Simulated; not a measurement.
# Molecular dynamics of C12H10N2Zr (part 1 of 3)

System: C12H10N2Zr (ZrCp2(CN)2).
Method: RKS revPBE/def2-SVP.

The geometry comes from this level: PBE-D4/def2-SVP. Figures and captions count atoms from 1; the log counts them from 0 in places.

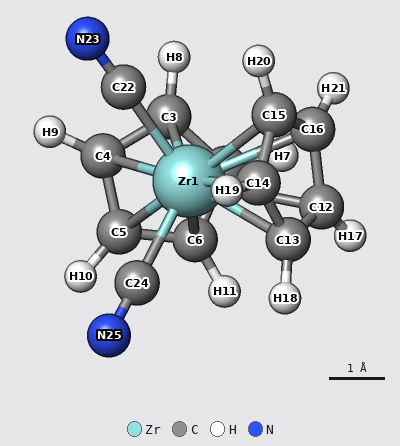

Fig. 1: The starting structure (ball-and-stick view, seen at a tilt; atoms are numbered from 1 in the order of the input). Sticks mark near contacts. Bond lengths as drawn: C–C 1.42 to 1.43 Å, C–H 1.10 Å, C–N 1.18 Å and C–Zr 2.24 to 2.53 Å.

Input file:
```yaml
crystal:
  periodic: [false, false, false]
  atoms:
    - {symbol: Zr, position_ang: [0.407073, 0.000531, 0.002246]}
    - {symbol: C, position_ang: [-1.547907, 0.178703, 1.553873]}
    - {symbol: C, position_ang: [-0.631494, 1.194361, 1.952038]}
    - {symbol: C, position_ang: [0.541849, 0.555411, 2.460923]}
    - {symbol: C, position_ang: [0.350126, -0.852762, 2.376698]}
    - {symbol: C, position_ang: [-0.936591, -1.088622, 1.800697]}
    - {symbol: H, position_ang: [-2.551165, 0.341440, 1.141637]}
    - {symbol: H, position_ang: [-0.786764, 2.277773, 1.874921]}
    - {symbol: H, position_ang: [1.437682, 1.065643, 2.833893]}
    - {symbol: H, position_ang: [1.067563, -1.622089, 2.682961]}
    - {symbol: H, position_ang: [-1.378321, -2.073268, 1.601263]}
    - {symbol: C, position_ang: [-1.390003, -0.628288, -1.598465]}
    - {symbol: C, position_ang: [-0.197660, -1.183684, -2.144755]}
    - {symbol: C, position_ang: [0.661946, -0.104946, -2.512277]}
    - {symbol: C, position_ang: [-0.010087, 1.118959, -2.223945]}
    - {symbol: C, position_ang: [-1.272667, 0.799775, -1.642775]}
    - {symbol: H, position_ang: [-2.256068, -1.195429, -1.235383]}
    - {symbol: H, position_ang: [0.034849, -2.250074, -2.245061]}
    - {symbol: H, position_ang: [1.672945, -0.202533, -2.927108]}
    - {symbol: H, position_ang: [0.385823, 2.125555, -2.398339]}
    - {symbol: H, position_ang: [-2.032440, 1.523103, -1.321379]}
    - {symbol: C, position_ang: [1.738922, 1.805126, 0.011051]}
    - {symbol: N, position_ang: [2.464834, 2.735510, 0.027646]}
    - {symbol: C, position_ang: [1.748457, -1.796889, -0.022161]}
    - {symbol: N, position_ang: [2.479108, -2.723296, -0.048208]}
basis:
  gaussian: {orbitals: def2-SVP}
hamiltonian: {xc: {name: revPBE}}
md: {timestep: 0.5 fs, n_steps: 25, ensemble: nvt_nose_hoover, temperature: 1000, initial_velocities: maxwell_boltzmann, seed: 504}
scf: {omitted_lower_state_checks: [starts]}
```

Run on 2 CPU threads, shared host.

Launched with:
```bash
dft run in.yaml --threads 2 --pin off --events-out ev --progress --plain --max-ram 32768MiB --backend cuda --devices 0, --max-vram 18GiB
```

Output:
```
Functional definition: revPBE
  name "revPBE"
  cite "Zhang & Yang, Phys. Rev. Lett. 80, 890 (1998) doi:10.1103/PhysRevLett.80.890"
  cite "Perdew, Burke & Ernzerhof, Phys. Rev. Lett. 77, 3865 (1996) doi:10.1103/PhysRevLett.77.3865"
  parameter kappa = 1.245
  parameter beta = 0.06672455060314922
  exchange = pbe_x(kappa = kappa, mu = beta*pi^2/3)
  correlation = pbe_c(beta = beta)
these checks for a lower state are left out or cut short: starts
3098 factors; their error is unknown
mean field evaluation 1: about -16829.5420 eV, gradient 9.5e1 eV
mean field evaluation 2: about -16664.9522 eV, gradient 2.8e2 eV
mean field evaluation 4: about -16849.8041 eV, gradient 4.7e1 eV
mean field evaluation 8: about -16854.6399 eV, gradient 7.6e-1 eV
mean field evaluation 16: about -16854.4559 eV, gradient 1.1e-2 eV
mean field -16854.45592893 eV, -619.3898310275 hartree, gradient 4.7e-5 eV, S^2 0.000000; 0 other end points of the search recorded, 0 dependent functions left out
the calculation of the forces begins
reference -16854.45605633 eV, -619.3898357096 hartree; 54, 54 occupied and 223, 223 virtual orbitals, 3098 factors
md step     0: t =     0.00 fs  T =  1000.0 K  F+E_penalty+E_count = -16854.45592893 eV  E_kin = 2.972980 eV  conserved = -16851.48294895 eV  (36 SCF iters)
these checks for a lower state are left out or cut short: starts, cluster_reference, orbital_swaps, neighbouring_geometries, increment
3098 factors; their error is unknown
mean field -16854.41377604 eV, -619.3882819373 hartree, gradient 1.0e-5 eV, S^2 0.000000; 0 other end points of the search recorded, 0 dependent functions left out
the calculation of the forces begins
reference -16854.41390341 eV, -619.3882866181 hartree; 54, 54 occupied and 223, 223 virtual orbitals, 3098 factors
md step     1: t =     0.50 fs  T =   986.1 K  F+E_penalty+E_count = -16854.41377604 eV  E_kin = 2.931558 eV  conserved = -16851.48221786 eV  (38 SCF iters)
[... from here on the SCF iterations and repeated set-up lines of each step are left out, up to the last step ...]
md step     2: t =     1.00 fs  T =   945.8 K  F+E_penalty+E_count = -16854.29202583 eV  E_kin = 2.811814 eV  conserved = -16851.48021523 eV  (38 SCF iters)
md step     3: t =     1.50 fs  T =   889.3 K  F+E_penalty+E_count = -16854.12161305 eV  E_kin = 2.643975 eV  conserved = -16851.47765069 eV  (37 SCF iters)
md step     4: t =     2.00 fs  T =   829.6 K  F+E_penalty+E_count = -16853.94190210 eV  E_kin = 2.466346 eV  conserved = -16851.47559319 eV  (37 SCF iters)
md step     5: t =     2.50 fs  T =   776.9 K  F+E_penalty+E_count = -16853.78461394 eV  E_kin = 2.309821 eV  conserved = -16851.47487215 eV  (36 SCF iters)
md step     6: t =     3.00 fs  T =   735.3 K  F+E_penalty+E_count = -16853.66151692 eV  E_kin = 2.186164 eV  conserved = -16851.47549692 eV  (37 SCF iters)
md step     7: t =     3.50 fs  T =   702.1 K  F+E_penalty+E_count = -16853.56395431 eV  E_kin = 2.087431 eV  conserved = -16851.47675682 eV  (37 SCF iters)
md step     8: t =     4.00 fs  T =   671.2 K  F+E_penalty+E_count = -16853.47290922 eV  E_kin = 1.995382 eV  conserved = -16851.47787653 eV  (37 SCF iters)
md step     9: t =     4.50 fs  T =   636.6 K  F+E_penalty+E_count = -16853.37058661 eV  E_kin = 1.892593 eV  conserved = -16851.47848560 eV  (37 SCF iters)
md step    10: t =     5.00 fs  T =   594.9 K  F+E_penalty+E_count = -16853.24657499 eV  E_kin = 1.768646 eV  conserved = -16851.47858902 eV  (37 SCF iters)
md step    11: t =     5.50 fs  T =   545.3 K  F+E_penalty+E_count = -16853.09848115 eV  E_kin = 1.621024 eV  conserved = -16851.47830575 eV  (37 SCF iters)
md step    12: t =     6.00 fs  T =   489.1 K  F+E_penalty+E_count = -16852.93058447 eV  E_kin = 1.453964 eV  conserved = -16851.47767645 eV  (36 SCF iters)
md step    13: t =     6.50 fs  T =   429.8 K  F+E_penalty+E_count = -16852.75326874 eV  E_kin = 1.277884 eV  conserved = -16851.47665910 eV  (37 SCF iters)
md step    14: t =     7.00 fs  T =   373.2 K  F+E_penalty+E_count = -16852.58330786 eV  E_kin = 1.109517 eV  conserved = -16851.47529003 eV  (37 SCF iters)
md step    15: t =     7.50 fs  T =   326.5 K  F+E_penalty+E_count = -16852.44276792 eV  E_kin = 0.970626 eV  conserved = -16851.47387011 eV  (37 SCF iters)
md step    16: t =     8.00 fs  T =   297.0 K  F+E_penalty+E_count = -16852.35396087 eV  E_kin = 0.882945 eV  conserved = -16851.47297843 eV  (38 SCF iters)
md step    17: t =     8.50 fs  T =   289.1 K  F+E_penalty+E_count = -16852.33054279 eV  E_kin = 0.859586 eV  conserved = -16851.47317098 eV  (38 SCF iters)
md step    18: t =     9.00 fs  T =   301.8 K  F+E_penalty+E_count = -16852.36933292 eV  E_kin = 0.897294 eV  conserved = -16851.47453840 eV  (37 SCF iters)
md step    19: t =     9.50 fs  T =   328.1 K  F+E_penalty+E_count = -16852.44913007 eV  E_kin = 0.975395 eV  conserved = -16851.47657171 eV  (39 SCF iters)
md step    20: t =    10.00 fs  T =   357.6 K  F+E_penalty+E_count = -16852.53844718 eV  E_kin = 1.063217 eV  conserved = -16851.47846836 eV  (38 SCF iters)
md step    21: t =    10.50 fs  T =   380.8 K  F+E_penalty+E_count = -16852.60784106 eV  E_kin = 1.132011 eV  conserved = -16851.47953637 eV  (37 SCF iters)
md step    22: t =    11.00 fs  T =   392.1 K  F+E_penalty+E_count = -16852.64080047 eV  E_kin = 1.165632 eV  conserved = -16851.47939988 eV  (37 SCF iters)
md step    23: t =    11.50 fs  T =   392.3 K  F+E_penalty+E_count = -16852.63968739 eV  E_kin = 1.166408 eV  conserved = -16851.47807896 eV  (37 SCF iters)
md step    24: t =    12.00 fs  T =   388.3 K  F+E_penalty+E_count = -16852.62519863 eV  E_kin = 1.154522 eV  conserved = -16851.47607762 eV  (37 SCF iters)
these checks for a lower state are left out or cut short: starts, cluster_reference, orbital_swaps, neighbouring_geometries, increment
3098 factors; their error is unknown
mean field -16852.62820139 eV, -619.3226632792 hartree, gradient 2.3e-5 eV, S^2 0.000000; 0 other end points of the search recorded, 0 dependent functions left out
the calculation of the forces begins
reference -16852.62832742 eV, -619.3226679109 hartree; 54, 54 occupied and 223, 223 virtual orbitals, 3098 factors
these checks for a lower state are left out or cut short: starts
3098 factors; their error is unknown
mean field -16852.62820139 eV, -619.3226632792 hartree, gradient 2.0e-5 eV, S^2 0.000000; 0 other end points of the search recorded, 0 dependent functions left out
the calculation of the forces begins
reference -16852.62832742 eV, -619.3226679109 hartree; 54, 54 occupied and 223, 223 virtual orbitals, 3098 factors
md step    25: t =    12.50 fs  T =   390.1 K  F+E_penalty+E_count = -16852.62820139 eV  E_kin = 1.159895 eV  conserved = -16851.47434337 eV  (39 SCF iters)
```

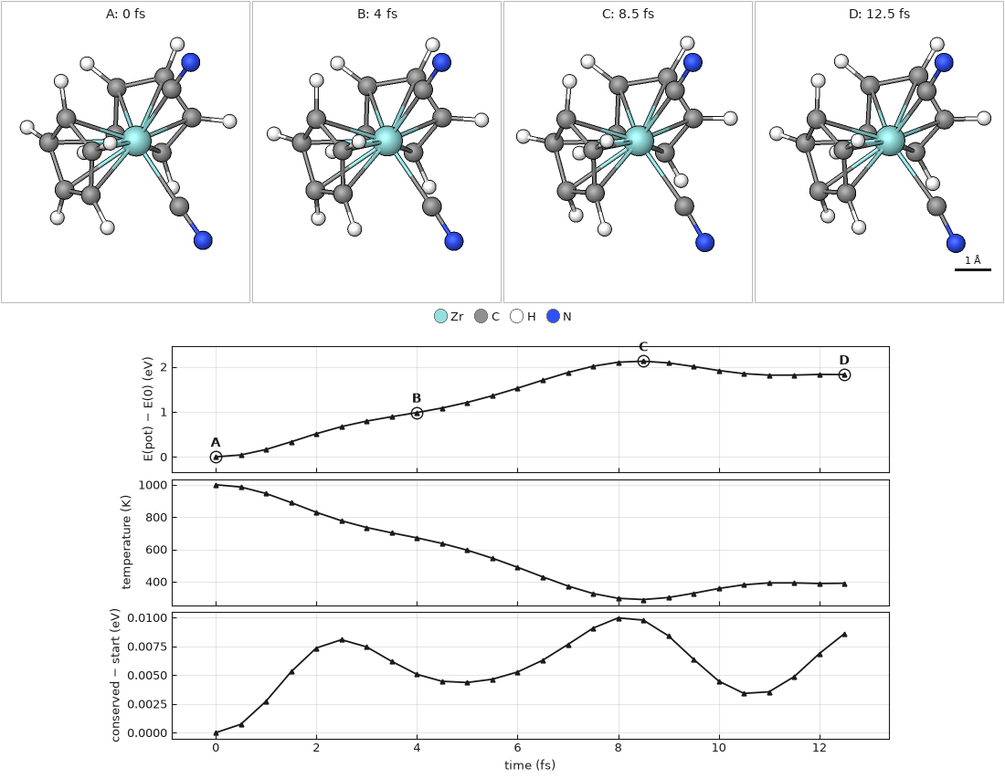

Fig. 2: Frames of the molecular dynamics (ball-and-stick, seen at a tilt) above the curves, on which the letters mark them. The trajectory kept here has 26 frames over 12.5 fs. The temperature starts at 1000 K, ranges from 289 to 1000 K and averages 357 K over the second half. The potential energy ends 1.828 eV above its first value. The conserved quantity stays within 0.01 eV. After an unweighted best fit of the last frame on the first, the root-mean-square displacement is 0.20 Å, and H20 has moved furthest (0.45 Å).

```
Total energy: -16852.62832742 eV, -619.3226679109 hartree
Atom 0 at     0.428476     0.024265     0.037708 Å, force    -0.081353    -0.404387    -1.507172 eV/Å
Atom 1 at    -1.532441     0.125472     1.444272 Å, force     0.616734     0.846090     2.267305 eV/Å
Atom 2 at    -0.686970     1.192675     2.049763 Å, force    -0.054629    -0.249303    -1.587935 eV/Å
Atom 3 at     0.521396     0.621211     2.552356 Å, force    -0.436231    -0.570260    -0.176692 eV/Å
Atom 4 at     0.370385    -0.810122     2.310148 Å, force     0.680692    -0.097886     1.976631 eV/Å
Atom 5 at    -0.914326    -1.116696     1.801250 Å, force     0.813117     0.103012    -1.601790 eV/Å
Atom 6 at    -2.599814     0.200313     1.299338 Å, force    -0.587760     0.379604    -0.850246 eV/Å
Atom 7 at    -0.743628     2.263541     1.764127 Å, force    -0.476322    -0.105419     0.596724 eV/Å
Atom 8 at     1.365698     1.198635     3.032541 Å, force    -0.654156    -0.707606    -0.583765 eV/Å
Atom 9 at     0.991743    -1.621962     2.690785 Å, force     0.595563     0.049239    -0.092308 eV/Å
Atom 10 at    -1.035325    -2.082408     1.257012 Å, force    -0.670879     0.046862     0.778630 eV/Å
Atom 11 at    -1.472035    -0.637894    -1.630820 Å, force     3.558455     2.035169    -1.735298 eV/Å
Atom 12 at    -0.279201    -1.218441    -2.264007 Å, force    -0.019226    -0.895901     0.595818 eV/Å
Atom 13 at     0.651753    -0.150893    -2.459426 Å, force    -0.180204     0.748348    -2.605695 eV/Å
Atom 14 at    -0.080651     1.098336    -2.355286 Å, force    -0.232785    -1.933425     1.310687 eV/Å
Atom 15 at    -1.333205     0.836945    -1.711029 Å, force     1.196796    -1.527059    -0.276457 eV/Å
Atom 16 at    -2.167783    -1.097438    -1.033665 Å, force    -2.448187    -1.676805     1.135989 eV/Å
Atom 17 at    -0.026658    -2.282746    -2.669765 Å, force    -0.654656     1.442056     1.386425 eV/Å
Atom 18 at     1.580763    -0.186965    -3.110529 Å, force    -0.717206    -0.246673     0.921833 eV/Å
Atom 19 at     0.284430     1.952502    -2.856841 Å, force     0.510726     1.776425    -0.058652 eV/Å
Atom 20 at    -2.047729     1.576019    -1.376200 Å, force    -0.525061     0.325360     0.102693 eV/Å
Atom 21 at     1.811947     1.761816     0.057899 Å, force    -0.098619     0.162351    -0.076311 eV/Å
Atom 22 at     2.471576     2.740657     0.061211 Å, force     0.235998     0.225501     0.021988 eV/Å
Atom 23 at     1.868005    -1.772061    -0.018813 Å, force     0.205290    -0.998547     0.055816 eV/Å
Atom 24 at     2.444106    -2.820650    -0.038833 Å, force    -0.576097     1.273250     0.001783 eV/Å
Dipole moment:    -1.393025     0.097959     0.003604 e Å
Checks for a lower state left out: starts
```

Trajectory as extended XYZ (Å, eV, eV/Å), 19 of the 26 frames kept, from step=0 to step=25:
```
25
Properties=species:S:1:pos:R:3:forces:R:3 step=0 time_fs=0.0 energy=-16854.45593 temperature=1000.0
Zr    0.4071    0.0005    0.0022    0.0122  -0.0001  -0.0055
C    -1.5479    0.1787    1.5539   -0.2101   0.0377  -0.0060
C    -0.6315    1.1944    1.9520   -0.0587   0.2004   0.0554
C     0.5418    0.5554    2.4609    0.1368   0.0696   0.1437
C     0.3501   -0.8528    2.3767    0.1024  -0.1254   0.1289
C    -0.9366   -1.0886    1.8007   -0.1020  -0.1866   0.0305
H    -2.5512    0.3414    1.1416   -0.0180   0.0016   0.0192
H    -0.7868    2.2778    1.8749   -0.0090   0.0160   0.0126
H     1.4377    1.0656    2.8339    0.0046   0.0114   0.0220
H     1.0676   -1.6221    2.6830   -0.0021  -0.0132   0.0217
H    -1.3783   -2.0733    1.6013   -0.0133  -0.0164   0.0098
C    -1.3900   -0.6283   -1.5985   -0.1794  -0.1145  -0.0036
C    -0.1977   -1.1837   -2.1448    0.0062  -0.1937  -0.0914
C     0.6619   -0.1049   -2.5123    0.1577  -0.0091  -0.1402
C    -0.0101    1.1190   -2.2239    0.0395   0.1769  -0.1086
C    -1.2727    0.7998   -1.6428   -0.1570   0.1430  -0.0079
H    -2.2561   -1.1954   -1.2354   -0.0189  -0.0072  -0.0126
H     0.0348   -2.2501   -2.2451   -0.0105  -0.0120  -0.0199
H     1.6729   -0.2025   -2.9271    0.0122  -0.0037  -0.0206
H     0.3858    2.1256   -2.3983   -0.0096   0.0122  -0.0221
H    -2.0324    1.5231   -1.3214   -0.0179   0.0104  -0.0106
C     1.7389    1.8051    0.0111   -0.0248  -0.0595  -0.0077
N     2.4648    2.7355    0.0276    0.1896   0.2380   0.0066
C     1.7485   -1.7969   -0.0222   -0.0233   0.0634   0.0132
N     2.4791   -2.7233   -0.0482    0.1936  -0.2393  -0.0069
25
Properties=species:S:1:pos:R:3:forces:R:3 step=1 time_fs=0.5 energy=-16854.41378 temperature=986.1
Zr    0.4080    0.0015    0.0039   -0.0047  -0.0297  -0.0759
C    -1.5458    0.1765    1.5469   -0.0986  -0.0280   0.2045
C    -0.6321    1.1934    1.9587   -0.1980   0.3261  -0.1433
C     0.5404    0.5588    2.4639    0.4405   0.1694   0.2916
C     0.3512   -0.8484    2.3718   -0.0213  -0.2628   0.1820
C    -0.9379   -1.0894    1.8028   -0.0135  -0.3647  -0.1211
H    -2.5566    0.3192    1.1628   -0.1790   0.1268  -0.1289
H    -0.7775    2.2791    1.8584   -0.0330  -0.0692   0.0801
H     1.4384    1.0775    2.8470   -0.2366  -0.1491  -0.1010
H     1.0465   -1.6317    2.6826    0.1542  -0.0177   0.0512
H    -1.3548   -2.0871    1.5715    0.0175   0.2485   0.1298
C    -1.3962   -0.6320   -1.5997    0.7054   0.6341  -0.3069
C    -0.2001   -1.1844   -2.1509    0.0296  -0.8414  -0.0713
C     0.6603   -0.1026   -2.5068    0.5538  -0.3293  -0.4696
C    -0.0104    1.1142   -2.2298   -0.3384   0.0572   0.0637
C    -1.2767    0.8052   -1.6453    0.1227  -0.3567  -0.0765
H    -2.2393   -1.1724   -1.2163   -0.7305  -0.5310   0.2350
H     0.0420   -2.2692   -2.2766   -0.1880   0.6854   0.1301
H     1.6741   -0.2028   -2.9419   -0.3046   0.0368   0.1461
H     0.3794    2.1040   -2.4279    0.1673   0.4841  -0.0487
H    -2.0328    1.5219   -1.3208   -0.1461   0.1645   0.0337
C     1.7417    1.8029    0.0131   -0.0208  -0.0366  -0.0182
N     2.4649    2.7355    0.0290    0.1849   0.2289   0.0072
C     1.7541   -1.7967   -0.0221   -0.1969   0.2700   0.0181
N     2.4771   -2.7265   -0.0478    0.3341  -0.4158  -0.0117
```

Run time: the run behind this (25 atoms in its input) took 68 s (wall time) on one NVIDIA H100 GPU, with 2 threads of AMD EPYC 7R13. The machine and GPU were shared, and the program was a development build.
